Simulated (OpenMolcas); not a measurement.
## Multiconfigurational calculation, with input and output: O⁴⁺

System: O⁴⁺.
Method: state-averaged SS-CASPT2, IPEA shift 0.15, sigma1 shift 0.5 hartree, closed shells 1s correlated, active space 2 electrons in the shells 2s 2p, basis ANO-RCC-VDZ, DKH2 scalar Hamiltonian, spin-orbit coupling by RASSI with atomic mean-field integrals (OpenMolcas).

Input file:
```
&GATEWAY
Coord
1

O 0.0 0.0 0.0
Basis=ANO-RCC-VDZ
Group=XYZ
NoMove
AngMom=0.0 0.0 0.0
AMFI
&SEWARD
&RASSCF
FileOrb=start.orb
Symmetry=1
Spin=3
nActEl=2 0 0
Inactive=1 0
Ras2=1 3
CIRoot=3 3 1
SDav=3
CIMx=300
Iter=120 100
PrWF=0.3
OrbListing=Nothing
MaxOrb=0
Atom
>>> COPY $Project.JobIph JOB001
&RASSCF
FileOrb=start.orb
Symmetry=1
Spin=1
nActEl=2 0 0
Inactive=1 0
Ras2=1 3
CIRoot=7 7 1
SDav=7
CIMx=300
Iter=120 100
PrWF=0.3
OrbListing=Nothing
MaxOrb=0
Atom
>>> COPY $Project.JobIph JOB002
&RASSCF
FileOrb=start.orb
Symmetry=2
Spin=3
nActEl=2 0 0
Inactive=1 0
Ras2=1 3
CIRoot=3 3 1
SDav=3
CIMx=300
Iter=120 100
PrWF=0.3
OrbListing=Nothing
MaxOrb=0
Atom
>>> COPY $Project.JobIph JOB003
&RASSCF
FileOrb=start.orb
Symmetry=2
Spin=1
nActEl=2 0 0
Inactive=1 0
Ras2=1 3
CIRoot=3 3 1
SDav=3
CIMx=300
Iter=120 100
PrWF=0.3
OrbListing=Nothing
MaxOrb=0
Atom
>>> COPY $Project.JobIph JOB004
&RASSI
NrOfJobIphs=4 3 7 3 3
1 2 3
1 2 3 4 5 6 7
1 2 3
1 2 3
IphNames
JOB001
JOB002
JOB003
JOB004
EJob
SpinOrbit
DIPRint=1.0
SOCoupling=1000.0
Subsets=2
MEES
Property=10
'ANGMOM' 1 'ANGMOM' 2 'ANGMOM' 3 'MLTPL  1' 1 'MLTPL  1' 2 'MLTPL  1' 3
'AMFI' 1 'AMFI' 2 'AMFI' 3 'MLTPL  2' 6
SOProperty=3
'ANGMOM' 1 'ANGMOM' 2 'ANGMOM' 3
>>> COPY JOB001 $Project.JobIph
&CASPT2
Multistate=3 1 2 3
NoMult
Frozen=0 0
IPEA=0.15
Sig1=0.5
MaxIter=60
WThr=0.0 0.3 0.05
PrWF=0.5
NoMix
>>> COPY JOB002 $Project.JobIph
&CASPT2
Multistate=7 1 2 3 4 5 6 7
NoMult
Frozen=0 0
IPEA=0.15
Sig1=0.5
MaxIter=60
WThr=0.0 0.3 0.05
PrWF=0.5
NoMix
>>> COPY JOB003 $Project.JobIph
&CASPT2
Multistate=3 1 2 3
NoMult
Frozen=0 0
IPEA=0.15
Sig1=0.5
MaxIter=60
WThr=0.0 0.3 0.05
PrWF=0.5
NoMix
>>> COPY JOB004 $Project.JobIph
&CASPT2
Multistate=3 1 2 3
NoMult
Frozen=0 0
IPEA=0.15
Sig1=0.5
MaxIter=60
WThr=0.0 0.3 0.05
PrWF=0.5
NoMix
```

The file start.orb holds starting orbitals from an earlier step. A driver script formed the levels outside the program, from RASSI's spin-orbit matrix and the CASPT2 energies (for multi-state variants, the effective Hamiltonian), averaged over the components of each term or state. The log and the time are those of the CASPT2 step.

Hardware: 1 CPU thread, shared host.

Run as:
```bash
OMP_NUM_THREADS=1 MOLCAS_MEM=2252 MOLCAS_PROJECT=a pymolcas a.inp > a.log  # once for each step of the input, in one work folder
```

Output (extracts):
```
--- CASPT2 ---
Orbital specifications:
      -----------------------

      Symmetry species                           1   2
                                                ag  au
      Frozen orbitals                            0   0
      Inactive orbitals                          1   0
      Active orbitals                            1   3
      Secondary orbitals                         1   3
      Deleted orbitals                           0   0
      Number of basis functions                  3   6
Type of calculation                        SS-CASPT2
      Fock operator                              state-specific
      IPEA shift                                 0.15
      Real shift                                 0.00
      Imaginary shift                            0.00
      Sigma^1 regularizer                        0.50
      The input orbitals will be transformed to quasi-canonical
Reference energy:         -67.3024478883
      E2 (Non-variational):      -0.0014429926
      Shift correction:          -0.0000000158
      E2 (Variational):          -0.0014430084
      Total energy:             -67.3038908966
      Residual norm:              0.0000002695
      Reference weight:           0.99993
      Contributions to the CASPT2 correlation energy
      Active & Virtual Only:         -0.0000850954
      One Inactive Excited:          -0.0007487475
      Two Inactive Excited:          -0.0006091497
Reference energy:         -67.3024478883
      E2 (Non-variational):      -0.0014429926
      Shift correction:          -0.0000000158
      E2 (Variational):          -0.0014430084
      Total energy:             -67.3038908966
      Residual norm:              0.0000002695
      Reference weight:           0.99993
      Contributions to the CASPT2 correlation energy
      Active & Virtual Only:         -0.0000850954
      One Inactive Excited:          -0.0007487475
      Two Inactive Excited:          -0.0006091497
::    CASPT2 Root  1     Total energy:    -67.30389090
::    CASPT2 Root  2     Total energy:    -67.30389090
::    CASPT2 Root  3     Total energy:    -67.30389090
--- CASPT2 ---
Orbital specifications:
      -----------------------

      Symmetry species                           1   2
                                                ag  au
      Frozen orbitals                            0   0
      Inactive orbitals                          1   0
      Active orbitals                            1   3
      Secondary orbitals                         1   3
      Deleted orbitals                           0   0
      Number of basis functions                  3   6
Type of calculation                        SS-CASPT2
      Fock operator                              state-specific
      IPEA shift                                 0.15
      Real shift                                 0.00
      Imaginary shift                            0.00
      Sigma^1 regularizer                        0.50
      The input orbitals will be transformed to quasi-canonical
Reference energy:         -68.3841357962
      E2 (Non-variational):      -0.0018231289
      Shift correction:          -0.0000003954
      E2 (Variational):          -0.0018235243
      Total energy:             -68.3859593206
      Residual norm:              0.0000003262
      Reference weight:           0.99979
      Contributions to the CASPT2 correlation energy
      Active & Virtual Only:         -0.0007401293
      One Inactive Excited:          -0.0008700227
      Two Inactive Excited:          -0.0002129769
Reference energy:         -67.1958544488
      E2 (Non-variational):      -0.0009544430
      Shift correction:          -0.0000002084
      E2 (Variational):          -0.0009546514
      Total energy:             -67.1968091002
      Residual norm:              0.0000002193
      Reference weight:           0.99993
      Contributions to the CASPT2 correlation energy
      Active & Virtual Only:         -0.0002021538
      One Inactive Excited:          -0.0001434507
      Two Inactive Excited:          -0.0006088385
::    CASPT2 Root  1     Total energy:    -68.38595932
::    CASPT2 Root  2     Total energy:    -67.19680910
::    CASPT2 Root  3     Total energy:    -67.19680911
::    CASPT2 Root  4     Total energy:    -67.19680917
::    CASPT2 Root  5     Total energy:    -67.19680911
::    CASPT2 Root  6     Total energy:    -67.19680910
::    CASPT2 Root  7     Total energy:    -66.95823443
--- CASPT2 ---
Orbital specifications:
      -----------------------

      Symmetry species                           1   2
                                                ag  au
      Frozen orbitals                            0   0
      Inactive orbitals                          1   0
      Active orbitals                            1   3
      Secondary orbitals                         1   3
      Deleted orbitals                           0   0
      Number of basis functions                  3   6
Type of calculation                        SS-CASPT2
      Fock operator                              state-specific
      IPEA shift                                 0.15
      Real shift                                 0.00
      Imaginary shift                            0.00
      Sigma^1 regularizer                        0.50
      The input orbitals will be transformed to quasi-canonical
Reference energy:         -67.9550811960
      E2 (Non-variational):      -0.0007587912
      Shift correction:          -0.0000000075
      E2 (Variational):          -0.0007587987
      Total energy:             -67.9558399946
      Residual norm:              0.0000004319
      Reference weight:           0.99996
      Contributions to the CASPT2 correlation energy
      Active & Virtual Only:         -0.0000934812
      One Inactive Excited:          -0.0003630033
      Two Inactive Excited:          -0.0003023067
Reference energy:         -67.9550811960
      E2 (Non-variational):      -0.0007587912
      Shift correction:          -0.0000000075
      E2 (Variational):          -0.0007587987
      Total energy:             -67.9558399946
      Residual norm:              0.0000004319
      Reference weight:           0.99996
      Contributions to the CASPT2 correlation energy
      Active & Virtual Only:         -0.0000934812
      One Inactive Excited:          -0.0003630033
      Two Inactive Excited:          -0.0003023067
::    CASPT2 Root  1     Total energy:    -67.95583999
::    CASPT2 Root  2     Total energy:    -67.95583999
::    CASPT2 Root  3     Total energy:    -67.95583999
--- CASPT2 ---
Orbital specifications:
      -----------------------

      Symmetry species                           1   2
                                                ag  au
      Frozen orbitals                            0   0
      Inactive orbitals                          1   0
      Active orbitals                            1   3
      Secondary orbitals                         1   3
      Deleted orbitals                           0   0
      Number of basis functions                  3   6
Type of calculation                        SS-CASPT2
      Fock operator                              state-specific
      IPEA shift                                 0.15
      Real shift                                 0.00
      Imaginary shift                            0.00
      Sigma^1 regularizer                        0.50
      The input orbitals will be transformed to quasi-canonical
Reference energy:         -67.5678459422
      E2 (Non-variational):      -0.0014804318
      Shift correction:          -0.0000000313
      E2 (Variational):          -0.0014804631
      Total energy:             -67.5693264053
      Residual norm:              0.0000001213
      Reference weight:           0.99985
      Contributions to the CASPT2 correlation energy
      Active & Virtual Only:         -0.0005691913
      One Inactive Excited:          -0.0005910096
      Two Inactive Excited:          -0.0003202309
Reference energy:         -67.5678459422
      E2 (Non-variational):      -0.0014804318
      Shift correction:          -0.0000000313
      E2 (Variational):          -0.0014804631
      Total energy:             -67.5693264053
      Residual norm:              0.0000001213
      Reference weight:           0.99985
      Contributions to the CASPT2 correlation energy
      Active & Virtual Only:         -0.0005691913
      One Inactive Excited:          -0.0005910096
      Two Inactive Excited:          -0.0003202309
::    CASPT2 Root  1     Total energy:    -67.56932641
::    CASPT2 Root  2     Total energy:    -67.56932641
::    CASPT2 Root  3     Total energy:    -67.56932641
```

Spin-orbit levels, grouped by J and assigned:

| Configuration | Level | E (cm⁻¹) | LS purity (%) | Landé g |
| --- | --- | --- | --- | --- |
| 2s² | ¹S₀ | 0 | 100 | – |
| 2s 2p | ³P°₀ | 94,170 | 100 | – |
| 2s 2p | ³P°₁ | 94,290 | 100 | 1.501 |
| 2s 2p | ³P°₂ | 94,510 | 100 | 1.501 |
| 2s 2p | ¹P°₁ | 179,200 | 100 | 1.000 |
| 2p² | ³P₀ | 237,300 | 100 | – |
| 2p² | ³P₁ | 237,400 | 100 | 1.501 |
| 2p² | ³P₂ | 237,600 | 100 | 1.501 |
| 2p² | ¹D₂ | 261,000 | 100 | 1.000 |
| 2p² | ¹S₀ | 313,400 | 100 | – |

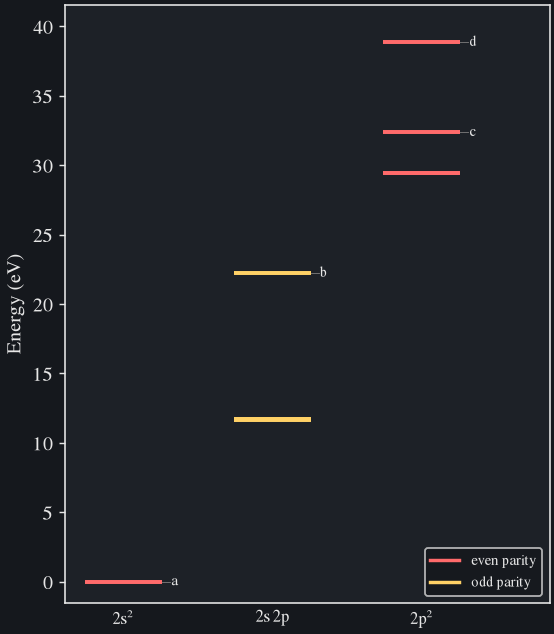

Figure 1. The lowest computed levels of O⁴⁺, 4 of them lettered. a: 2s² ¹S₀ at 0; b: 2s 2p ¹P°₁ at 22.2 eV; c: 2p² ¹D₂ at 32.4 eV; d: 2p² ¹S₀ at 38.9 eV.

Key numbers:

- outcome: converged
- lowest level: 2s² ¹S₀
- first excited level: 2s 2p ³P°₀, 94,173 cm⁻¹ (measured: 81,942)
- energy of the lowest spin-free term: −68.38596 hartree
- energy of the lowest spin-orbit level: −68.38596 hartree
- CASPT2 correlation energy: −0.0018 hartree
- largest spread among components of a term: 0.0 cm⁻¹
- lowest reference weight: 0.998
- wall time: 2.5 s

Remarks:

To bear in mind: small basis contracted for the neutral atom, rough for a high charge; only configurations of the active space are included.
